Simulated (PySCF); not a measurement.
**OCS (carbonyl sulfide) at 6 levels**

Wanted: a comparison of 6 runs (B2PLYP/STO-6G, PBE/STO-6G, SVWN5/STO-6G, UPBE0/STO-6G, r2SCAN/STO-6G, UCCSD(T)/STO-6G) of OCS (carbonyl sulfide). The job is set up through a Python script.

The calculation is run with PySCF 2.14.0.

3 further runs of the same task are left out: 3 set aside as unsound or not needed.

**Experimental background.**

Microwave absorption spectroscopy gives ground-state bond lengths of $116 \pm 2$ pm for O–C and $156 \pm 3$ pm for C–S, quoted from earlier work [4]. These margins are unusually wide for microwave work on so small a molecule.

Laser-induced electron diffraction images the molecule within femtoseconds of ionization. For a cold beam of nearly pure ground-state OCS, a fit of scattering theory to the data gives $115 \pm 3$ pm for O–C and $155 \pm 4$ pm for C–S [4]. Both agree with the microwave values within the uncertainties. Freeing the O–S distance in the fit gives 270 pm, which the source takes as a linear molecule without sign of stretching [4].

Infrared spectroscopy of ices gives band positions for OCS in condensed surroundings. The C–O stretch lies at $2049\ \mathrm{cm^{-1}}$ in solid OCS on compact amorphous solid water at 10 K [2], and near $2040\ \mathrm{cm^{-1}}$ for OCS formed in irradiated CO:H$_2$S ice at 6 and 25 K [3]. In irradiated $^{13}$C$^{18}$O:CS$_2$ ice at 7 K, $^{18}$O$^{13}$CS is clearly identified at $1955\ \mathrm{cm^{-1}}$, whereas the $^{18}$OCS feature at $2009\ \mathrm{cm^{-1}}$ overlaps with C$_3$S$_2$ bands [3]. A band at $860\ \mathrm{cm^{-1}}$, seen when OCS and H atoms are codeposited on the water ice at 10 K, is assigned to the C–S stretch [2]. A harmonic calculation on the free molecule should place the C–O stretch higher, because anharmonicity lowers the fundamental by roughly $30\ \mathrm{cm^{-1}}$ and the ice lowers it further.

Infrared measurements in liquid argon give complexation enthalpies, from which energies for the isolated tetrel-bonded complexes are derived with large computed solvation, thermal and zero-point corrections: $-14.1 \pm 0.9$ kJ/mol with trimethylamine and $-13.6 \pm 1.2$ kJ/mol with dimethyl ether [1]. The difference lies within the uncertainties.

The experimental dipole moment, quoted from earlier work, is 0.715 D, described as pointing from O to S [1].

Sources

[1] "A Combined Experimental/Quantum-Chemical Study of Tetrel, Pnictogen, and Chalcogen Bonds of Linear Triatomic Molecules" (2021, doi:10.3390/molecules26226767)
[2] "Successive H-atom addition to solid OCS on compact amorphous solid water" (2021, arXiv:2109.02296)
[3] "Ice origins of OCS and chemistry of CS2-bearing ice mantles" (2024, arXiv:2410.07736)
[4] "Atomic-resolution imaging of carbonyl sulfide by laser-induced electron diffraction" (2019, arXiv:1905.03541)

This is context; the session makes no direct comparison.

## (1) Starting point

The species is OCS (3 atoms), meant as a singlet with charge 0. As SMILES, `O=C=S`. The C2–S3 distance was set to 2.336 Å, away from the relaxed value.

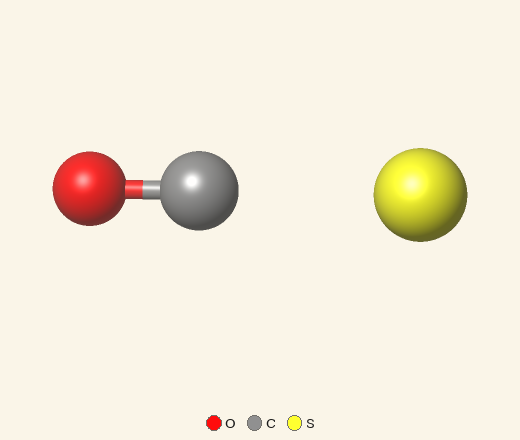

Viewed from a chosen angle; oxygen red, carbon grey, sulfur yellow.

## (2) The energy at B2PLYP/STO-6G (run 1)

File input.py:

```python
from pyscf import gto, dft, mp

mol = gto.M(
    atom='''
O    1.479722   1.098417   0.934306
C    0.654472   0.485807   0.413236
S   -1.018720  -0.756210  -0.643230
''',
    verbose=3,
    basis='sto-6g',
    charge=0,
    spin=0,
    max_memory=1860,
)

mf = dft.RKS(mol, xc='0.53*HF + 0.47*B88, 0.73*LYP')
mf.conv_tol = 1e-10
mf.grids.level = 5
mf.kernel()
if not mf.converged:
    mf = mf.newton().run(mf.mo_coeff, mf.mo_occ)

pt = mp.MP2(mf, frozen=7).run()
e_final = mf.e_tot + 0.27 * pt.e_corr
print('PT2 part  %.8f' % (0.27 * pt.e_corr))
print('Final energy', e_final)
```

On the command line:

```
OMP_NUM_THREADS=1 python input.py
```

Standard output:

```text
converged SCF energy = -509.171292797225
E(RMP2) = -509.384728711802  E_corr = -0.213435914577195
E(SCS-RMP2) = -509.380562415484  E_corr = -0.209269618259154
PT2 part  -0.05762770
Final energy -509.2289204941604
```

Wall time 3.3 s (1 thread of Arm Neoverse V1, shared host); peak memory 0.19 GiB.

## (3) A single-point energy at PBE/STO-6G (run 2)

File job.py:

```python
from pyscf import gto, dft

molecule = gto.M(
    atom='''
O      2.796269     2.075707     1.765582
C      1.236773     0.918042     0.780903
S     -1.925102    -1.429030    -1.215529
''',
    charge=0,
    basis='sto-6g',
    unit='bohr',
    spin=0,
    verbose=4,
    max_memory=1860,
)

ks = dft.RKS(molecule)
ks.xc = 'pbe'
ks.grids.level = 5
ks.conv_tol = 1e-10
ks.kernel()
if not ks.converged:
    ks = ks.newton().run(ks.mo_coeff, ks.mo_occ)

e_tot = ks.e_tot
print('Final energy', e_tot)
```

On the command line:

```
OMP_NUM_THREADS=1 python job.py
```

Standard output:

```text
PySCF version 2.14.0

[INPUT] num. atoms = 3
[INPUT] num. electrons = 30
[INPUT] charge = 0
[INPUT] spin (= nelec alpha-beta = 2S) = 0
[INPUT] symmetry False subgroup None
[INPUT] Mole.unit = bohr
[INPUT] Symbol           X                Y                Z      unit          X                Y                Z       unit  Magmom
[INPUT]  1 O      1.479721830402   1.098416840947   0.934305758411 AA    2.796269000000   2.075707000000   1.765582000000 Bohr   0.0
[INPUT]  2 C      0.654472086681   0.485806905067   0.413236071539 AA    1.236773000000   0.918042000000   0.780903000000 Bohr   0.0
[INPUT]  3 S     -1.018720107097  -0.756210109721  -0.643230246012 AA   -1.925102000000  -1.429030000000  -1.215529000000 Bohr   0.0

nuclear repulsion = 63.2030306093041
number of shells = 11
number of NR pGTOs = 114
number of NR cGTOs = 19
basis = sto-6g
ecp = {}

[... 88 lines left out ...]
SCF not converged.
SCF energy = -509.237051316103
[... 25 lines left out ...]
becke partition: Becke, JCP 88, 2547 (1988); DOI:10.1063/1.454033
pruning grids: <function nwchem_prune>
grids dens level: 5
symmetrized grids: False
atomic radii adjust function: <function treutler_atomic_radii_adjust>
small_rho_cutoff = 0
******** <class 'pyscf.dft.rks.RKS'> Newton solver flags ********
SCF tol = 1e-10
conv_tol_grad = None
max. SCF cycles = 50
direct_scf = True
direct_scf_tol = 1e-13
max_cycle_inner = 12
max_stepsize = 0.05
ah_start_tol = 1e+09
ah_level_shift = 0
ah_conv_tol = 1e-12
ah_lindep = 1e-14
ah_start_cycle = 1
ah_max_cycle = 40
ah_grad_trust_region = 2.5
kf_interval = 4
kf_trust_region = 5
canonicalization = True
Set conv_tol_grad to 1e-05
  HOMO = -0.0552345992578555  LUMO = -0.0313628107244533  gap/eV = 0.64958
Initial guess E= -509.237051316103  |g|= 5.23975e-05
macro= 0  E= -509.23705131782  delta_E= -1.71724e-09  |g|= 5.23975e-05  1 KF 4 JK
macro= 1  E= -509.237051317819  delta_E= 1.36424e-12  |g|= 3.11938e-06  1 KF 2 JK
Canonicalize SCF orbitals
macro X = 2  E=-509.237051317819  |g|= 3.11938e-06  total 3 KF 9 JK
converged SCF energy = -509.237051317819
Final energy -509.23705131781867
```

Run time: 6.9 s. Hardware: 1 thread of Arm Neoverse V1, shared host; peak memory 0.21 GiB.

Runs 3 to 4 aren't shown in full; the table further down has their settings and results.

## (4) The energy at r2SCAN/STO-6G (run 5)

File job.py:

```python
from pyscf import gto, dft

system = gto.M(
    atom='''
O      2.796269     2.075707     1.765582
C      1.236773     0.918042     0.780903
S     -1.925102    -1.429030    -1.215529
''',
    basis='sto-6g',
    unit='bohr',
    spin=0,
    max_memory=1860,
    verbose=3,
)

mf = dft.RKS(system, xc='r2scan')
mf.conv_tol = 1e-10
mf.grids.level = 5
mf.kernel()
if not mf.converged:
    mf = mf.newton().run(mf.mo_coeff, mf.mo_occ)

e_tot = mf.e_tot
print(f'total energy: {e_tot:.8f} hartree')
```

On the command line:

```
OMP_NUM_THREADS=1 python job.py
```

Standard output:

```text
converged SCF energy = -509.484273956645
total energy: -509.48427396 hartree
```

Wall time 5.7 s (1 thread of Arm Neoverse V1, shared host); peak memory 0.2 GiB.

## (5) A single-point energy at UCCSD(T)/STO-6G (run 6)

File run.py:

```python
from pyscf import gto, cc

system = gto.Mole()
system.atom = '''
O    1.479722   1.098417   0.934306
C    0.654472   0.485807   0.413236
S   -1.018720  -0.756210  -0.643230
'''
system.charge = 0
system.max_memory = 1860
system.verbose = 3
system.basis = 'sto-6g'
system.build()

myscf = system.UHF()
myscf.conv_tol = 1e-10
myscf.kernel()
if not myscf.converged:
    myscf = myscf.newton().run(myscf.mo_coeff, myscf.mo_occ)
for _ in range(3):
    mo, _, stable, _ = myscf.stability(return_status=True)
    if stable:
        break
    myscf.kernel(myscf.make_rdm1(mo, myscf.mo_occ))

mycc = cc.CCSD(myscf, frozen=7)
mycc.kernel()
e_t = mycc.ccsd_t()
e_tot = mycc.e_tot + e_t
print('E = %.10f Eh' % e_tot)
```

On the command line:

```
OMP_NUM_THREADS=1 python run.py
```

Standard output:

```text
converged SCF energy = -508.355116971192  <S^2> = 8.0641271e-11  2S+1 = 1
<class 'pyscf.scf.uhf.UHF'> wavefunction has an internal instability
converged SCF energy = -508.374724457184  <S^2> = 0.81740846  2S+1 = 2.0663092
<class 'pyscf.scf.uhf.UHF'> wavefunction is stable in the internal stability analysis
E(UCCSD) = -508.5298060506932  E_corr = -0.1550815935088515
UCCSD(T) correction = -0.011732347081758
E = -508.5415383978 Eh
```

Wall time 1.5 s (1 thread of Arm Neoverse V1, shared host); peak memory 0.12 GiB.

## (6) The series

```
run            level  frozen core orbitals  follow instability  energy (Eh)  dipole moment (D) of the reference  HOMO energy (eV)  LUMO energy (eV)  wall time
  1    B2PLYP/STO-6G                     7                   –  -509.228920                                1.25             -3.58              2.81      3.3 s
  2       PBE/STO-6G                     –                   –  -509.237051                                0.55             -1.50             -0.85      6.9 s
  3     SVWN5/STO-6G                     –                   –  -507.210443                                0.54             -1.53             -0.96      4.5 s
  4     UPBE0/STO-6G                     –                 yes  -509.289150                                0.90             -2.53              1.22       17 s
  5    r2SCAN/STO-6G                     –                   –  -509.484274                                0.66             -1.71             -0.70      5.7 s
  6  UCCSD(T)/STO-6G                     7                 yes  -508.541538                                0.84             -5.89              6.98      1.5 s
```

## (7) What came out

| quantity | value |
| --- | --- |
| run 6: total energy | -508.54154 Eh |
| run 6: dipole moment (Hartree–Fock density) | 0.84 D |
| run 6: HOMO energy (Hartree–Fock orbitals) | -5.89 eV |
| run 6: LUMO energy (Hartree–Fock orbitals) | 6.98 eV |
| run 6: HOMO–LUMO gap (Hartree–Fock orbitals) | 12.87 eV |
| run 6: correlation energy (7 core orbitals frozen) | -166.8 mEh |
| run 6: (T) correction | -11.73 mEh |
| run 6: ⟨S²⟩ of the reference determinant | 0.817 |
| run 6: T1 diagnostic | 0.092 |

Over runs 1, 2, 3, 4, 5 the dipole moment (its size) runs from 0.54 D (SVWN5/STO-6G) to 1.25 D (B2PLYP/STO-6G). A double hybrid's value is that of its SCF part. Over runs 1, 2, 3, 4, 5 the HOMO–LUMO gap runs from 0.57 eV (SVWN5/STO-6G) to 6.38 eV (B2PLYP/STO-6G). Totals of different functionals can't be ranked against each other. In runs 1, 2, 3, 4, 5, 6 the basis is minimal, so the values are rough. Spin contamination of the reference: run 6 ⟨S²⟩ = 0.82, run 4 ⟨S²⟩ = 0.67. Where it is this large, the reference is a mixture of spin states, and values that rest on it are in doubt. All runs together took 39 s, the longest 17 s.
